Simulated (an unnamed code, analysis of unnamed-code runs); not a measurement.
# Charge state +2 of V_S (site 1) in SrAl2S4 (Cccm), part 2 of 2

How does the lattice of SrAl2S4 (Cccm) respond to V_S (site 1) at charge +2, and which states lie at the filling edge? The model is a cell of 56 host atoms with 1 S taken out.

unnamed code; plane-wave PAW DFT, PBEsol; relaxation and single points of a defect supercell at fixed charge in a uniform background.

So far: Starting point; Geometry, PBEsol.

## 3. Levels and charges at this geometry

Level of this step: plane-wave PAW DFT, PBEsol; single point of a charged defect supercell on the structure relaxed with PBEsol (unnamed code).

This run also reports how far each state near the gap is spread.

qp2.point/input.yaml

```yaml
crystal:
  checkpoint: "../qp2.relax_smeared.run"
  host: checkpoint
total_charge: 2
basis:
  ecutwfc: 420
  xc_grid: 2
hamiltonian:
  xc: pbesol
kpoints:
  mp_grid: { grid: [1, 1, 1] }
scf:
  occupations: { method: fermi_dirac, width: 0.01 }
  max_iter: 60
output:
  forces: true
  eigenvalues: true
  charged_corrections:
    epsilon: [5.15, 4.65, 4.64]
    static_epsilon: [9.32, 8.46, 7.92]
    defect_position: [0.323636, 0.676364, 0.591067]
  eigenstates: { localisation: true }
  populations: true
  band_densities: [{ bands: [v1, v1] }, { bands: [c1, c1] }]
  write_density: true
  write_potential: true
  volumetric_format: npy
checkpoint:
  read: "../qp2.relax_smeared.run"
  write: "../qp2.point.run"
  compress: false
  write_wavefunctions: false
  write_every: 100000
```

The run is started by

```bash
> dft run input.yaml --threads 4 --pin off --max-ram 7536MiB --backend cpu --events-out ev --progress --plain --runs-dir out
```

Numbers of over 12 decimals in the logs are rounded to 6 here.

The program printed:

```text
[...]
crystal.checkpoint: the structure is that of <dir>, a `relax` run, at its step 12: its result, under pbesol at a charge of 2 e; 55 atoms read, 0 with a starting moment; crystal.structure_sha256 for this input is
[...]
Crystal: 55 atoms, lattice volume = 1277.713 Å³
Basis set: ecut = 420 eV, 24919 PW (Γ), exchange–correlation on 200×162×160 points (8 copies of the dense FFT grid, shifted against one another)
Bands: 211, of which v1, the nominal top of the filled ones, is band 156 counted from 1 (155 counted from 0)
Symmetry: 1 space group operations
[...]
k-points: 1
[...]
SCF iter   1: F=—  HF=-63852.930175 eV  |F-HF|=—  |Δ(HF+E_count)|=         —  Δρ=7.07e-7  dr2=1.45e-8  ethr=1.47e-11  ⟨swp⟩=5.0  Hψ=508  notcnv=0
[...]
SCF iter   2: F=-63852.930175 eV  HF=-63852.930175 eV  |F-HF|=1.62e-8  |Δ(HF+E_count)|=   1.39e-8  Δρ=4.78e-7  dr2=7.35e-9  ethr=4.64e-12  ⟨swp⟩=8.0  Hψ=1081  notcnv=0
SCF 1 converged in 2 iterations: F = -63852.930175 eV  dr2 = 7.35e-9
[...]
SCF converged after 2 iterations
Free energy (F): -63852.930175 eV
[...]
Internal energy: -63852.930175 eV  (E = F + TS)
E sigma→0 (E₀):  -63852.930175 eV
Fermi energy:    5.681843 eV
[...]
--- Forces (eV/Å), atoms counted from 1 ---
  atom   1  Sr     0.00049874    -0.00081147    -0.00162547
  atom   2  Sr     0.00039889    -0.00025193    -0.00259107
  [... 3 atoms left out ...]
  atom   6  Sr     0.00043625    -0.00089988     0.00269301
  [... 3 atoms left out ...]
  atom  10  Al     0.00402419    -0.00083823     0.00015845
  [... 1 atom left out ...]
  atom  12  Al    -0.00050474     0.00374714     0.00000577
  atom  13  Al     0.00200021    -0.00138285    -0.00026079
  [... 14 atoms left out ...]
  atom  28  S     -0.00317423    -0.00219261    -0.00011569
  atom  29  S      0.00130444     0.00245760    -0.00016054
  atom  30  S     -0.00092270    -0.00449599     0.00036096
  [... 14 atoms left out ...]
  atom  45  S      0.00198759     0.00063463     0.00035895
  [... 9 atoms left out ...]
  atom  55  S      0.00185915     0.00106879    -0.00100781
  max |Σ_I F_I| component: 1.74e-5 eV/Å
[...]
F Makov-Payne    = n/a  (the rows are of the electrons' constant alone; dft place-levels tells what screens the charge)
[...]
--- Band table (eV) ---
[...]
--- Löwdin populations: 55 sites ---
  site symbol       q [e]
     0     Sr      8.2978
     1     Sr      8.2985
  [... 3 atoms left out ...]
     5     Sr      8.2985
  [... 3 atoms left out ...]
     9     Al      2.4060
  [... 1 atom left out ...]
    11     Al      2.4191
    12     Al      2.3833
  [... 14 atoms left out ...]
    27      S      6.4578
    28      S      6.5981
    29      S      6.5432
  [... 14 atoms left out ...]
    44      S      6.5301
  [... 9 atoms left out ...]
    54      S      6.5300
  spilling = 0.012199 (of n_electrons = 312.000000)
--- Band densities, each state counted as filled ---
  window                                       electrons  max residual (eV)  cut levels
  bands: [v1, v1]                               2.000000             1.3e-9           0
  bands: [c1, c1]                               2.000000             1.8e-4           0
```

It took 5.3 s on 4 threads of Arm Neoverse V2, shared host; peak memory 1.3 GiB.

From eigenstates.tsv, first k-point; energies on the run's zero. The participation number counts the atoms that a state is spread over, of 55; bands count from 0.

```tsv
spin	band	energy (eV)	occupation	participation	largest share on	share
both	150	3.947	2.00	19.2	S51	0.09
both	151	4.077	2.00	36.0	S25	0.04
both	152	4.130	2.00	18.6	S31	0.10
both	153	4.163	2.00	27.6	S36	0.08
both	154	4.255	2.00	19.1	S51	0.07
both	155	4.409	2.00	19.0	S37	0.07
both	156	6.955	0.00	4.3	Al13	0.45
both	157	7.631	0.00	13.5	Al10	0.16
both	158	8.105	0.00	38.6	Sr1	0.05
both	159	8.184	0.00	32.5	Al15	0.07
both	160	8.290	0.00	31.4	Al13	0.07
```

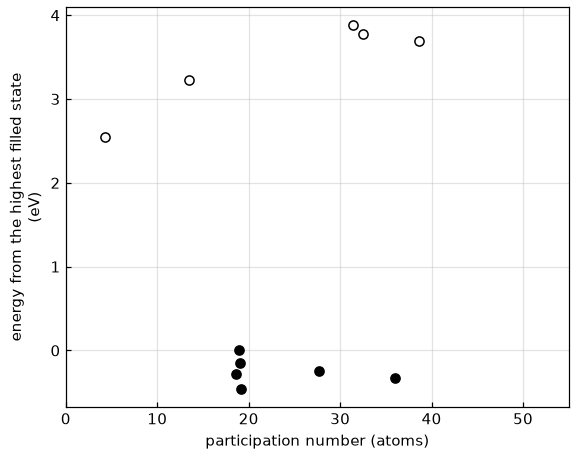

States next to the filling edge at the first k-point: energy against spread. Filled marks are occupied, open marks empty.

Under PBEsol at the zone centre alone, the highest filled state is spread over 19 of 55 atoms, and the lowest empty one, 2.55 eV above it, is spread over 4 of 55 atoms.

Valence electrons by atom (Löwdin), nearest atoms first, with the excess over far atoms of the same element, which can also hold differences between inequivalent host sites (the log counts sites from 0):

```tsv
atom	distance from the centre (Å)	electrons	excess
Al13	2.71	2.383	-0.058
S29	3.17	6.598	0.044
Sr6	3.23	8.299	-0.002
Sr2	3.24	8.299	-0.002
Al10	3.46	2.406	-0.035
S28	3.47	6.458	-0.096
S30	3.68	6.543	-0.011
Al12	3.77	2.419	-0.022
```

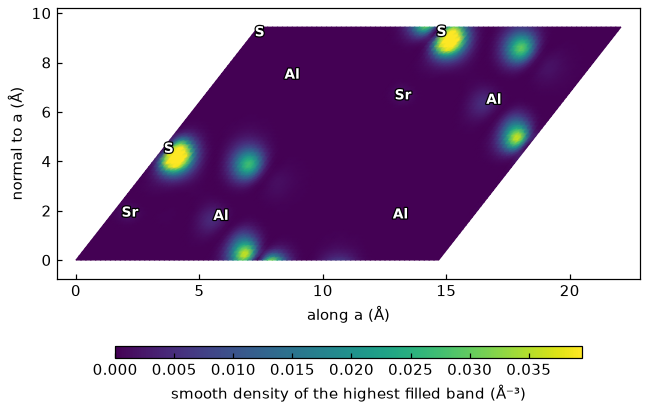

Smooth density of the highest filled band in the ab plane at fractional z = 0.591, through the centre, with atoms of Sr and Al and S within 0.45 Å of it.

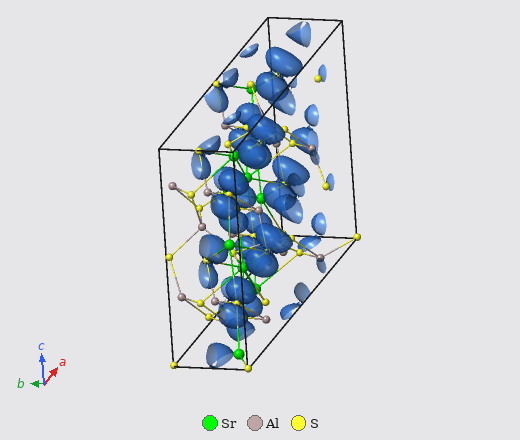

Surface of smooth density of the highest filled band = 0.0074 Å⁻³, which holds about 70 % of the integral of its size. Bonds to atoms that aren't drawn are left out.

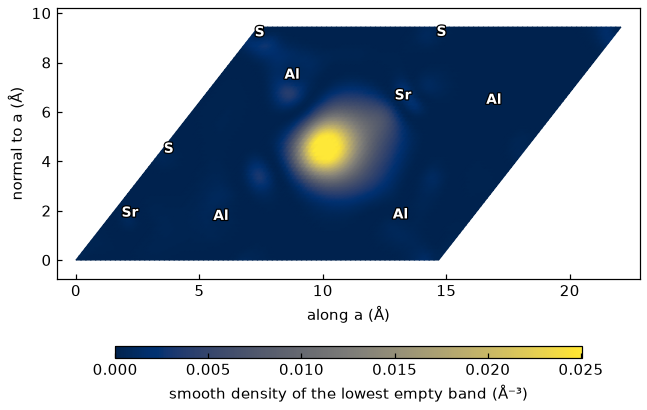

Smooth density of the lowest empty band in the ab plane at fractional z = 0.591, through the centre, with atoms of Sr and Al and S within 0.45 Å of it.

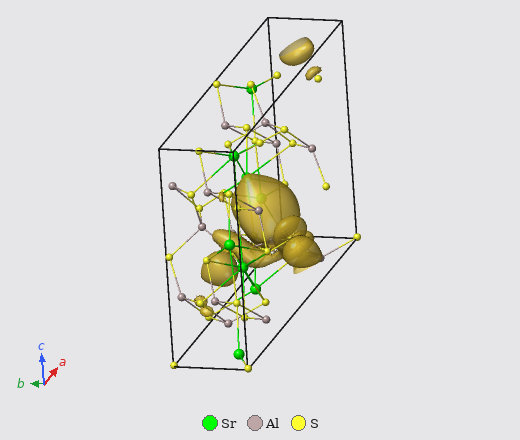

Surface of smooth density of the lowest empty band = 0.0072 Å⁻³, which holds about 70 % of the integral of its size. Bonds to atoms that aren't drawn are left out.

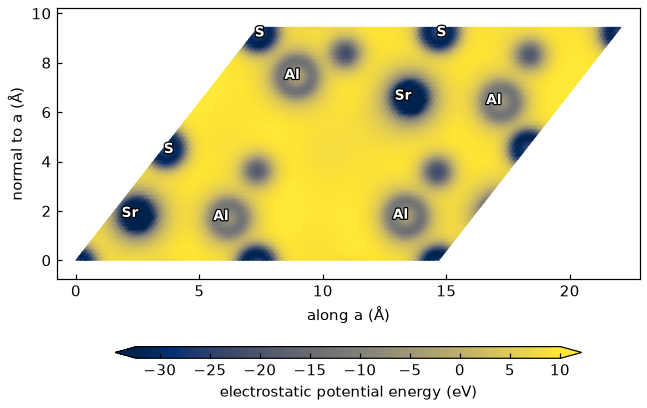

Electrostatic potential energy in the ab plane at fractional z = 0.591, through the centre, with atoms of Sr and Al and S within 0.45 Å of it. With pseudopotentials it is smooth inside the atoms' cores, unlike the true potential.

From the caveats of place-levels on the PBEsol run of this state at the zone centre alone, each cut to its opening words:

- charge +2: it parts from the run at its places by a charge that spreads by about 1.6 Å along one vector (1.6 Å or more is wide), by its potential at epsilon [5.15, 4.65, [...]
- charge +2: its only k-point is the zone centre, where a defect's energies can be off by tenths of an eV or more
- charge +2: its alignment with the host at atomic sites is doubtful: the mean over the far sites moves by -0.1302 eV from their farther parts to their nearer, more than [...]
- charge +2: the far atoms show a dipole or second moment of the defect's charge, for which the correction takes or leaves out 0.482 eV: further moments aren't read, and [...]
- charge +2: its displacements don't fall off away from the defect: farther atoms stand 0.048 Å off the host's places

## 4. What came out

```json
{
 "charge": "+2",
 "total moment": "none, the run has no spin polarisation",
 "energy gained in the first finished relaxation of this state as set up": "2.56 eV, from the randomly displaced start",
 "largest displacement from the ideal sites": "1.17 Å",
 "atoms nearest to the centre": "Al 2.71, S 3.17, Sr 3.23, Sr 3.24, Al 3.46, S 3.47 Å",
 "correction by place-levels, image charge and alignment (PBEsol)": "0.44 eV",
 "highest filled state at the first k-point": "spread over 19 of 55 atoms",
 "lowest empty state at the first k-point": "2.55 eV above it, spread over 4 of 55 atoms"
}
```

What this shows: At charge +2 the cell relaxes by 2.56 eV from its start (a figure that depends in part on that start) in its first finished relaxation; after the last one (PBEsol) atoms stand up to 1.17 Å from the ideal sites; at the first k-point the highest filled state is spread over 19 of 55 atoms and the lowest empty one lies 2.55 eV above it. place-levels (PBEsol) holds charge +2 at 0 μB, and puts (+2/+1) at 1.16 eV above the valence top, with a gap of 3.80 eV. The energy fell by 2.562 eV from the randomly displaced start; against the sites as typed, Al10 ends farthest off, by 1.17 Å, once the mean shift is taken out. Against a neutral run at the same places, place-levels reads the difference in charge as narrow (1.60 Å where it is widest against the cell, wide from 1.60 Å); the carrier so read can be that of either run. Limits: sampling at the zone centre alone can move energies of charged and open-shell states by tenths of an eV or more in cells of this size; PBEsol makes the gap too small and tends to spread out bound carriers.

[Logs are printed without paths, hosts, clocks, repeated set-up lines and the standing remarks that a program may print on its own settings, such as how far it seeks lower states.]

[Hosts, paths, dates, database ids (printed as entryN), source tags and the programs' standing remarks are cut or masked in the printed files.]

[A defect's name tells the site on which it was built; relaxed atoms can leave that site.]

[For some hosts the program warned that the k-mesh of the response run may be too coarse for force constants and the static dielectric constant; such warnings are not shown here.]
